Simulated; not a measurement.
# Li6Be2Nb: what a guessed cell relaxes into, part 3 of 3

The task: take a trial cell of Li6Be2Nb to zero force and stress.

DFT PBE, scalar-relativistic, plane waves, PAW. The steps go on from the part before.

## 4. Spin check on a coarse mesh

input.yaml

```yaml
crystal:
  lattice:
    - [0.0, 4.1919125826, 4.1919125826]
    - [4.1919125826, 0.0, 4.1919125826]
    - [4.1919125826, 4.1919125826, 0.0]
  atoms:
    - { symbol: Li, position: [0.2902926955, 0.7097073045, 0.2902926955] }
    - { symbol: Li, position: [0.2902926955, 0.7097073045, 0.7097073045] }
    - { symbol: Li, position: [0.7097073045, 0.2902926955, 0.2902926955] }
    - { symbol: Li, position: [0.7097073045, 0.7097073045, 0.2902926955] }
    - { symbol: Li, position: [0.2902926955, 0.2902926955, 0.7097073045] }
    - { symbol: Li, position: [0.7097073045, 0.2902926955, 0.7097073045] }
    - { symbol: Be, position: [0.25, 0.25, 0.25] }
    - { symbol: Be, position: [0.75, 0.75, 0.75] }
    - { symbol: Nb, position: [0.0, 0.0, 0.0], spin: 1.0 }
basis:
  ecutwfc: 420
kpoints:
  mp_grid: { grid: [4, 4, 4] }
hamiltonian:
  xc: pbe
scf:
  occupations: { method: gaussian, width: 0.1 }
  lower_state_search: "off"
output:
  forces: true
  stress: true
  eigenvalues: true
  populations: true
magnetization:
  spin_polarized: true
```

On the command line:

```console
$ dft run input.yaml --threads 1 --pin off --max-ram 2048MiB --backend cpu --events-out ev --progress --plain --runs-dir out
```

Log (excerpt; [...] marks lines left out):

```text
[...]
SCF converged after 12 iterations
Magnetization: 3.7984 μB (19.3992 up, 15.6008 down)
Absolute magnetization: 4.2641 μB (∫|ρ↑−ρ↓|, with the PAW one-centre terms)
Spin contamination: 0.1570 ħ² per cell (⟨S²⟩ above its minimum at these occupations)
[...]
Free energy (F): -5957.743238 eV
[...]
E sigma→0 (E₀):  -5957.739297 eV
Entropy (-TS):   -0.007882 eV (-0.876 meV/atom)
Fermi energy:    3.728943 eV
[...]
[... band rows left out ...]
[...]
--- Löwdin populations: 9 sites ---
  site symbol       q [e]    m [muB]
     0     Li      2.8550     0.0262
     1     Li      2.8550     0.0262
     2     Li      2.8550     0.0262
     3     Li      2.8550     0.0262
     4     Li      2.8550     0.0262
     5     Li      2.8550     0.0262
     6     Be      1.1038    -0.0410
     7     Be      1.1038    -0.0410
     8     Nb     13.9520     3.5872
  spilling = 0.048865 (of n_electrons = 35.000000)
```

It took 7.6 s on 1 thread of Arm Neoverse V1, shared host; peak memory 0.42 GiB.

Per atom:

```tsv
atom	moment in the atom's sphere (μB)	Löwdin electrons
Li1	0.08	2.85
Li2	0.08	2.85
Li3	0.08	2.85
Li4	0.08	2.85
Li5	0.08	2.85
Li6	0.08	2.85
Be7	-0.05	1.10
Be8	-0.05	1.10
Nb9	1.82	13.95
```

The Löwdin counts miss 1.71 of the 35 electrons, which the atomic orbitals do not span, so they are no charges.

The same cell is solved with trial moments on Nb. The largest site moment that stays is 1.82 μB and the cell's total 3.80 μB. The workflow keeps spin only above 0.25 μB on a site, so spin is kept from here on.

## 5. Final relaxation

The end of the coarse run is made exact in the group found at a tolerance of 0.06 Å and reduced to its primitive cell.

input.yaml, as its differences from that of step 4:

```diff
@@ -14,3 +14,3 @@
     - { symbol: Be, position: [0.75, 0.75, 0.75] }
-    - { symbol: Nb, position: [0.0, 0.0, 0.0], spin: 1.0 }
+    - { symbol: Nb, position: [0.0, 0.0, 0.0], spin: 2.0 }
 basis:
@@ -18,3 +18,3 @@
 kpoints:
-  mp_grid: { grid: [4, 4, 4] }
+  mp_grid: { grid: [8, 8, 8] }
 hamiltonian:
@@ -23,3 +23,2 @@
   occupations: { method: gaussian, width: 0.1 }
-  lower_state_search: "off"
 output:
@@ -31 +30,6 @@
   spin_polarized: true
+relax:
+  adjacent_minimum: "off"
+  f_tol: 0.01
+  max_steps: 80
+  cell: { stress_tol: 0.05 }
```

On the command line:

```console
$ dft run input.yaml --threads 1 --pin off --max-ram 2048MiB --backend cpu --events-out ev --progress --plain --runs-dir out
```

Log:

```text
Warning: RAYON_NUM_THREADS=1 ignored (pool sized by the plan → 1); use --threads N
Engine: dft, aarch64-unknown-linux-gnu
Pseudopotentials: kind: paw
Pseudopotential: Li, paw, valence charge 3, recommended cutoff 420 eV (normal), Li.paw
Pseudopotential: Be, paw, valence charge 2, recommended cutoff 420 eV (normal), Be.paw
Pseudopotential: Nb, paw, valence charge 13, recommended cutoff 420 eV (normal), Nb.paw
Functional definition: PBE
  parameter kappa = 0.804
  parameter beta = 0.06672455060314922
  exchange = pbe_x(kappa = kappa, mu = beta*pi^2/3)
  correlation = pbe_c(beta = beta)
Crystal: 9 atoms, lattice volume = 147.322 Å³
Basis set: ecut = 420 eV, 2891 PW (Γ), exchange–correlation on 80×80×80 points (8 copies of the dense FFT grid, shifted against one another)
Bands: 28, of which v1, the nominal top of the filled ones, is band 18 counted from 1 (17 counted from 0)
Symmetry: 48 space group operations
Space group: Fm-3m (ITA 225), of the structure as read, at distance tolerance 5.3e-5 Å
Magnetic group: BNS 225.116 (UNI 1618), of the structure as read, at distance tolerance 5.3e-5 Å
k-points: 29 of 512
Non-local potential: Li, projectors of the file, l = 0: 3, l = 1: 2, l = 2: 1
Non-local potential: Be, projectors of the file, l = 0: 2, l = 1: 2, l = 2: 1
Non-local potential: Nb, projectors of the file, l = 0: 3, l = 1: 2, l = 2: 2, l = 3: 1
PAW form: soft (Blöchl's): semilocal exchange-correlation on the pseudo side does not see the compensation charge
PAW one-centre angular grid: Li, 110 points (default); XC on 64 Gauss nodes
PAW one-centre angular grid: Be, 110 points (default); XC on 64 Gauss nodes
PAW one-centre angular grid: Nb, 590 points (default); XC on 64 Gauss nodes
Initial density: superposition of atomic densities (chi_scale 0.1, normalization cell, long waves kept (reshape's long-wave potential 0.00 eV rms))
Starting moments: Σ|m| = 2 μB on 1 of 9 sites
Initial wavefunctions: pseudopotential atomic-orbital guess
Functional: x = pbe(κ = 0.804, μ = 0.2195149727645171), c = pbe(β = 0.06672455060314922)
SCF iter   1: F=—  HF=-5958.813399 eV  |F-HF|=—  |Δ(HF+E_count)|=         —  Δρ=2.24e-2 (↑2.24e-2 ↓1.90e-2)  dr2=6.58e0  dr2_m=6.89e-2  M=2.139 μB ∫|m|=2.514 μB  β_m=0.30  ethr=3.10e-3  ⟨swp⟩=7.7  Hψ=8339  notcnv=0
Mixer restart at iter 1: flushing history
preconditioner: auto → Kerker (q_TF=auto, 2.147 Å⁻¹)  [metal: Δε(μ)=0.017 eV  Ē_g=4.200 eV  σ=0.100 eV  W_gap=0.09  n_scr=26 (ndim 8)  ℏωp=11.8 eV  f_vac=0.000  D(μ)=4.77/eV (n_scr^D=26)]
spin=Collinear: Kerker preconditioning applied to the charge; magnetization (m = ρ↑ − ρ↓) channel mixes plain (no charge-response kernel on spin).
SCF iter   2: F=—  HF=-5958.202912 eV  |F-HF|=—  |Δ(HF+E_count)|=   6.10e-1  Δρ=1.49e-2 (↑1.49e-2 ↓1.44e-2)  dr2=3.30e0  dr2_m=4.69e-2  M=2.215 μB ∫|m|=2.612 μB  β_m=0.62  ethr=3.10e-3  ⟨swp⟩=2.0  Hψ=2649  notcnv=0  defer=139
SCF iter   3: F=—  HF=-5957.479850 eV  |F-HF|=—  |Δ(HF+E_count)|=   7.23e-1  Δρ=7.03e-3 (↑7.03e-3 ↓2.96e-3)  dr2=1.79e-1  dr2_m=2.24e-2  M=2.635 μB ∫|m|=3.009 μB  β_m=0.81  ethr=3.10e-3  ⟨swp⟩=2.6  Hψ=2677  notcnv=0  defer=148
SCF iter   4: F=—  HF=-5957.667323 eV  |F-HF|=—  |Δ(HF+E_count)|=         —  Δρ=4.57e-3 (↑4.57e-3 ↓3.93e-3)  dr2=1.82e-2  dr2_m=2.33e-2  M=3.054 μB ∫|m|=3.516 μB  β_m=0.81  ethr=5.12e-4  ⟨swp⟩=2.4  Hψ=3076  notcnv=0  defer=162
Mixer restart at iter 4: flushing history
SCF iter   5: F=—  HF=-5957.669703 eV  |F-HF|=—  |Δ(HF+E_count)|=   2.38e-3  Δρ=2.00e-3 (↑2.00e-3 ↓1.65e-3)  dr2=1.78e-3  dr2_m=4.41e-3  M=3.160 μB ∫|m|=3.677 μB  β_m=0.90  ethr=5.19e-5  ⟨swp⟩=1.9  Hψ=2065  notcnv=0  defer=162
SCF iter   6: F=—  HF=-5957.675029 eV  |F-HF|=—  |Δ(HF+E_count)|=   5.33e-3  Δρ=4.95e-4 (↑3.70e-4 ↓4.95e-4)  dr2=1.80e-4  dr2_m=2.42e-4  M=3.251 μB ∫|m|=3.823 μB  β_m=0.95  ethr=5.10e-6  ⟨swp⟩=2.0  Hψ=2659  notcnv=0  defer=162
SCF iter   7: F=—  HF=-5957.675976 eV  |F-HF|=—  |Δ(HF+E_count)|=   9.46e-4  Δρ=2.36e-4 (↑2.04e-4 ↓2.36e-4)  dr2=3.42e-5  dr2_m=6.20e-5  M=3.282 μB ∫|m|=3.869 μB  β_m=0.98  ethr=5.14e-7  ⟨swp⟩=2.0  Hψ=2377  notcnv=0  defer=162
SCF iter   8: F=—  HF=-5957.676299 eV  |F-HF|=—  |Δ(HF+E_count)|=   3.23e-4  Δρ=7.37e-5 (↑7.37e-5 ↓5.57e-5)  dr2=4.02e-5  dr2_m=2.57e-6  M=3.310 μB ∫|m|=3.910 μB  β_m=0.99  ethr=9.77e-8  ⟨swp⟩=2.1  Hψ=2672  notcnv=0  defer=162
SCF iter   9: F=—  HF=-5957.676318 eV  |F-HF|=—  |Δ(HF+E_count)|=   1.93e-5  Δρ=2.84e-5 (↑1.99e-5 ↓2.84e-5)  dr2=6.73e-6  dr2_m=3.83e-7  M=3.314 μB ∫|m|=3.915 μB  β_m=0.99  ethr=9.77e-8  ⟨swp⟩=2.0  Hψ=1986  notcnv=0  defer=162
SCF iter  10: F=—  HF=-5957.676320 eV  |F-HF|=—  |Δ(HF+E_count)|=   1.95e-6  Δρ=1.00e-5 (↑1.00e-5 ↓4.52e-6)  dr2=5.93e-7  dr2_m=2.20e-8  M=3.316 μB ∫|m|=3.916 μB  β_m=1.00  ethr=1.92e-8  ⟨swp⟩=2.0  Hψ=2015  notcnv=0  defer=162
SCF iter  11: F=—  HF=-5957.676320 eV  |F-HF|=—  |Δ(HF+E_count)|=   1.21e-7  Δρ=1.39e-6 (↑1.39e-6 ↓1.31e-6)  dr2=5.06e-9  dr2_m=1.85e-9  M=3.317 μB ∫|m|=3.916 μB  β_m=1.00  ethr=1.70e-9  ⟨swp⟩=2.0  Hψ=1952  notcnv=0  defer=162
SCF iter  12: F=-5957.676320 eV  HF=-5957.676320 eV  |F-HF|=1.64e-11  |Δ(HF+E_count)|=   7.57e-9  Δρ=3.55e-7 (↑3.31e-7 ↓3.55e-7)  dr2=5.34e-10  dr2_m=1.06e-10  M=3.317 μB ∫|m|=3.916 μB  ethr=1.45e-11  ⟨swp⟩=7.2  Hψ=6271  notcnv=0
SCF 1 converged in 12 iterations: F = -5957.676320 eV  dr2 = 5.34e-10
relax step   1: F+E_penalty+E_count = -5957.67632048 eV  Δ(F+E_penalty+E_count) = +0.000e0 eV  max|allowed force component| = 9.161e-2 eV/Å  Δτ_max = 0.0000 Å  P = +0.812 GPa  Ω = 147.322 Å³  (12 SCF iters, dr2 threshold 1.00e-7 eV, accepted)
[... 16 lines left out ...]
relax step   2: F+E_penalty+E_count = -5957.69061093 eV  Δ(F+E_penalty+E_count) = -1.429e-2 eV  max|allowed force component| = 3.024e-2 eV/Å  Δτ_max = 0.0149 Å  P = +0.298 GPa  Ω = 150.782 Å³  energy of the carried Pulay correction = -2.151e-4 eV  (8 SCF iters, dr2 threshold 9.00e-7 eV, accepted)
[... 12 lines left out ...]
relax step   3: F+E_penalty+E_count = -5957.69170959 eV  Δ(F+E_penalty+E_count) = -1.099e-3 eV  max|allowed force component| = 3.495e-2 eV/Å  Δτ_max = 0.0060 Å  P = -0.127 GPa  Ω = 153.396 Å³  energy of the carried Pulay correction = -3.744e-4 eV  (6 SCF iters, dr2 threshold 2.22e-7 eV, accepted)
[... 12 lines left out ...]
relax step   4: F+E_penalty+E_count = -5957.69243265 eV  Δ(F+E_penalty+E_count) = -7.231e-4 eV  max|allowed force component| = 5.215e-4 eV/Å  Δτ_max = 0.0035 Å  P = -0.002 GPa  Ω = 152.652 Å³  energy of the carried Pulay correction = -3.294e-4 eV  (7 SCF iters, dr2 threshold 7.64e-8 eV, accepted)
[... 13 lines left out ...]
relax step   5: F+E_penalty+E_count = -5957.69277976 eV  Δ(F+E_penalty+E_count) = -3.471e-4 eV  max|allowed force component| = 5.568e-4 eV/Å  Δτ_max = 0.0000 Å  P = -0.001 GPa  Ω = 152.652 Å³  stress off target by 6.76e-4 GPa  SCF on the basis re-selected at this cell (its energy is not comparable with the rows above)  (7 SCF iters)
basis re-selected at this cell: Δ(F+E_penalty+E_count) = -3.471e-4 eV, ΔP = +0.001 GPa vs the last step (what re-selecting the basis moved, of the pressure what is left beyond the Pulay correction that the steps carried, after the strain that the cell walked since its last selection, with what the two solves' SCF thresholds leave and, on support functions, any second-order correction that the steps lacked; it is no measure of the basis error at this ecutwfc). The dense FFT grid was sized anew with the basis: this SCF ran on 45×45×45 points, the steps before it on 40×40×40, so part of this shift can come from that change (see relax.cell in the input reference). This SCF's stress stands 6.76e-4 GPa from its target on what of the cell is left free (relax.cell.stress_tol is 5.00e-2 GPa) and its largest allowed force component is 5.57e-4 eV/Å (relax.f_tol is 1.00e-2 eV/Å): within both
SCF converged after 7 iterations
Magnetization: 3.4062 μB (19.2031 up, 15.7969 down)
Absolute magnetization: 3.9971 μB (∫|ρ↑−ρ↓|, with the PAW one-centre terms)
Spin contamination: 0.2204 ħ² per cell (⟨S²⟩ above its minimum at these occupations)
Per-site moments (μB) at R_I (Å): [(0.0630304591251174, 1.0106876655844794), (0.0630304591251174, 1.0106876655844796), (0.06303045912511754, 1.0106876655844794), (0.06303045912511727, 1.0106876655844796), (0.06303045912511741, 1.0106876655844794), (0.0630304591251172, 1.0106876655844796), (-0.06685024471276564, 1.244705730487521), (-0.0668502447127657, 1.2447057304875206), (1.7850554271469794, 1.0106876655844794)]
Free energy (F): -5957.692780 eV
Harris-Foulkes:  -5957.692780 eV  (|F-HF|=9.09e-13)
Internal energy: -5957.668032 eV  (E = F + TS)
E sigma→0 (E₀):  -5957.680406 eV
Entropy (-TS):   -0.024748 eV (-2.750 meV/atom)
Fermi energy:    3.488884 eV
--- Per-component energies (eV) ---
  E_band       = -748.303446
  E_kinetic    = 555.351878
  E_local      = -2247.920892  (includes V_loc(G=0)·N_el)
  E_nonlocal   = -64.222150
  E_hartree    = 761.039947
  E_xc         = -270.153447
  E_vxc        = -325.384160  (∫ρ·V_xc dr)
  E_paw        = -3320.131466  (= ΣΔE_a)
  E_vpaw       = -188.208128  (= ΣTr[D̂ρ^β])
  E_aug_tail   = 0.000098  (compensation charges beyond the density's cutoff)
  E_ewald      = -1371.631999
  E_smearing   = -0.024748  (= −TS)
  E_closure    = -0.000000  (closes the sum)
  Σ components = -5957.692780   (vs F -5957.692780, Δ=0.00e0)
--- Forces (eV/Å), atoms counted from 1 ---
  atom   1  Li     0.00000000    -0.00055680    -0.00000000
  atom   2  Li     0.00055680    -0.00000000    -0.00000000
  atom   3  Li    -0.00055680     0.00000000     0.00000000
  atom   4  Li    -0.00000000     0.00000000     0.00055680
  atom   5  Li     0.00000000     0.00000000    -0.00055680
  atom   6  Li    -0.00000000     0.00055680    -0.00000000
  atom   7  Be     0.00000000     0.00000000     0.00000000
  atom   8  Be    -0.00000000    -0.00000000    -0.00000000
  atom   9  Nb    -0.00000000     0.00000000    -0.00000000
  max |Σ_I F_I| component: 7.84e-18 eV/Å
--- Stress (GPa, compression-positive) ---
       -0.000676      -0.000000       0.000000
       -0.000000      -0.000676      -0.000000
       -0.000000      -0.000000      -0.000676
  P = ⅓ Tr σ = -0.0007 GPa (-0.007 kbar)
--- Band table (eV; the first three rows and the last of 58) ---
  k-point 0 ↑: bands = ["-51.7649", "-42.5506", "-42.5069", "-42.5069", "-42.5069", "-42.4839", "-42.4839", "-28.0105", "-28.0105", "-28.0105", "-1.4623", "1.5925", "1.5925", "1.5925", "2.4047", "2.4047", "2.7805", "2.7936", "4.3038", "4.3038", "4.3038", "5.3696", "5.3696", "5.3696", "6.0480", "6.0480", "6.0480", "6.3894"]
[... 3 lines left out ...]
--- Relaxed structure (4 steps of the walk, 4 accepted, 1 SCFs on fresh bases) ---
  F+E_penalty+E_count = -5957.69277976 eV   max|allowed force component| = 5.568e-4 eV/Å   (the final SCF, on the basis selected at the relaxed cell)
  cell:  # Å, volume = 152.6519 Å³
    - [2.5954551292561912e-34, 4.241870369309099, 4.241870369309099]
    - [4.241870369309099, 1.2165200728538222e-33, 4.241870369309099]
    - [4.241870369309099, 4.241870369309099, 5.97113910104952e-34]
  atoms:
    - { symbol: Li, position: [0.28880560970177727, 0.7111943902982227, 0.28880560970177727] }
    - { symbol: Li, position: [0.28880560970177727, 0.7111943902982227, 0.7111943902982227] }
    - { symbol: Li, position: [0.7111943902982227, 0.28880560970177727, 0.28880560970177727] }
    - { symbol: Li, position: [0.7111943902982227, 0.7111943902982227, 0.28880560970177727] }
    - { symbol: Li, position: [0.28880560970177727, 0.28880560970177727, 0.7111943902982227] }
    - { symbol: Li, position: [0.7111943902982227, 0.28880560970177727, 0.7111943902982227] }
    - { symbol: Be, position: [0.25, 0.25, 0.25] }
    - { symbol: Be, position: [0.7500000000000001, 0.7500000000000001, 0.7500000000000001] }
    - { symbol: Nb, position: [-5.747586843961642e-20, 6.620384183831123e-35, 4.598069475169311e-20] }
--- Löwdin populations: 9 sites ---
  site symbol       q [e]    m [muB]
     0     Li      2.8450     0.0116
     1     Li      2.8450     0.0116
     2     Li      2.8450     0.0116
     3     Li      2.8450     0.0116
     4     Li      2.8450     0.0116
     5     Li      2.8450     0.0116
     6     Be      1.1181    -0.0485
     7     Be      1.1181    -0.0485
     8     Nb     13.9982     3.4370
  spilling = 0.048450 (of n_electrons = 35.000000)
```

Run time: 88 s. Hardware: 1 thread of Arm Neoverse V1, shared host; peak memory 0.57 GiB.

Relaxation path:

```
step  energy from step 1 (eV/cell)  largest force component (eV/Å)  pressure (GPa)  volume (Å³)
   1                        0.0000                          0.0916            0.81       147.32
   2                       -0.0143                          0.0302            0.30       150.78
   3                       -0.0154                          0.0350           -0.13       153.40
   4                       -0.0161                          0.0005            0.00       152.65
   5                       -0.0165                          0.0006            0.00       152.65
```

Step 1 is the start. Step 5 repeats the geometry before it on a plane-wave basis chosen anew for that cell, so its energy need not be comparable with the rows above.

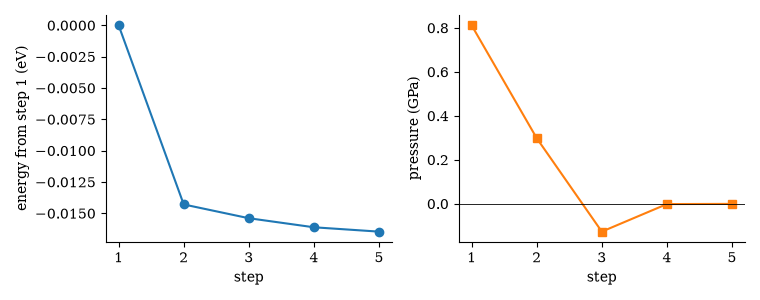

Energy and pressure along the relaxation.

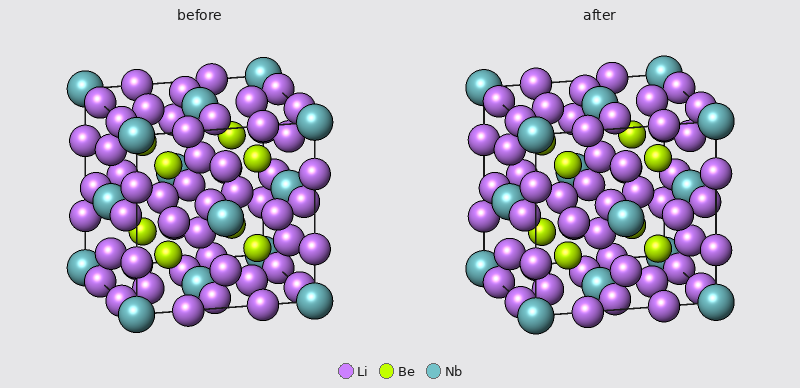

The structure before (left) and after (right) the relaxation, drawn at the same scale.

Lengths and angles in the start's conventional setting:

|  | before | after | change |
| --- | --- | --- | --- |
| a (Å) | 8.384 | 8.484 | +1.2 % |
| b (Å) | 8.384 | 8.484 | +1.2 % |
| c (Å) | 8.384 | 8.484 | +1.2 % |
| volume (Å³/atom) | 16.37 | 16.96 | +3.6 % |
| shortest distance (Å) | 2.434 | 2.450 | +0.7 % |
| space group (0.01 Å) | Fm-3m | Fm-3m | same |

Forces and stress were held to the start's 48 operations: a distortion of lower symmetry was not tested.

Site by site:

```tsv
atom	moment in the atom's sphere (μB)	Löwdin electrons
Li1	0.06	2.85
Li2	0.06	2.85
Li3	0.06	2.85
Li4	0.06	2.85
Li5	0.06	2.85
Li6	0.06	2.85
Be7	-0.07	1.12
Be8	-0.07	1.12
Nb9	1.79	14.00
```

The Löwdin counts miss 1.70 of the 35 electrons, which the atomic orbitals do not span, so they are no charges.

## 6. The same system, input altered

input.yaml, as its differences from that of step 5:

```diff
@@ -22,8 +22,9 @@
 scf:
-  occupations: { method: gaussian, width: 0.1 }
+  occupations: { method: fermi_dirac, width: 0.3 }
+  n_extra_bands: 0
+  max_iter: 100
 output:
   forces: true
+  eigenvalues: true
   stress: true
-  eigenvalues: true
-  populations: true
 magnetization:
```

On the command line:

```console
$ dft run input.yaml --threads 1 --pin off --max-ram 2048MiB --backend cpu --events-out ev --progress --plain --runs-dir out
```

Log:

```text
Error: inconsistent input (scf.n_extra_bands): n_bands = 18 cannot host the net starting moment |Σ_I m_I| = 2.0000 μB: with N_el = 35 the majority spin channel must hold (N_el + |M|)/2 = 18.5000 electrons at no more than one per band — at least 19 bands (18 bands cap the reachable moment at 2·n_bands − N_el = 1.0000 μB); raise scf.n_extra_bands until at least 19 bands are solved (omitted, it auto-derives to 31)
```

It took 0.08 s on 1 thread of Arm Neoverse V1, shared host; peak memory 0.072 GiB.

## 7. What went wrong

The program refused the input before any cycle. It says: «inconsistent input (scf.n_extra_bands): n_bands = 18 cannot host the net starting moment |Σ_I m_I| = 2.0000 μB: with N_el = 35 the majority spin channel must hold (N_el + |M|)/2 = 18.5000 electrons at no more than one per band ...»

The suspect setting: scf.n_extra_bands is 0. Too few bands are solved: occupations with a smearing or a moment need empty bands above the filled ones.

Fix: delete scf.n_extra_bands (the default then holds).

## 8. Summary of results

The summary covers parts 1 to 3. Changes of volume or cell count from the first structure of part 1.

```
                              quantity                                                                      value
symmetry at the end (tolerance 0.05 Å)                                                space group Fm-3m (No. 225)
                     conventional cell  a = 8.484 Å, b = 8.484 Å, c = 8.484 Å, α = 90.00°, β = 90.00°, γ = 90.00°
                                volume                                                              16.96 Å³/atom
              energy over the elements                                                              +0.92 eV/atom
                       gap on the mesh                                                               none (metal)
                          total moment                                                               3.41 μB/cell
```

What this shows: The space group Fm-3m (No. 225) is kept, and the volume per atom grows by 63.8 % from the first guess. With a positive formation energy it can't be a ground state. No finished test with a distortion of lower symmetry is shown, so the end may be a saddle point. Other magnetic orders were not searched.
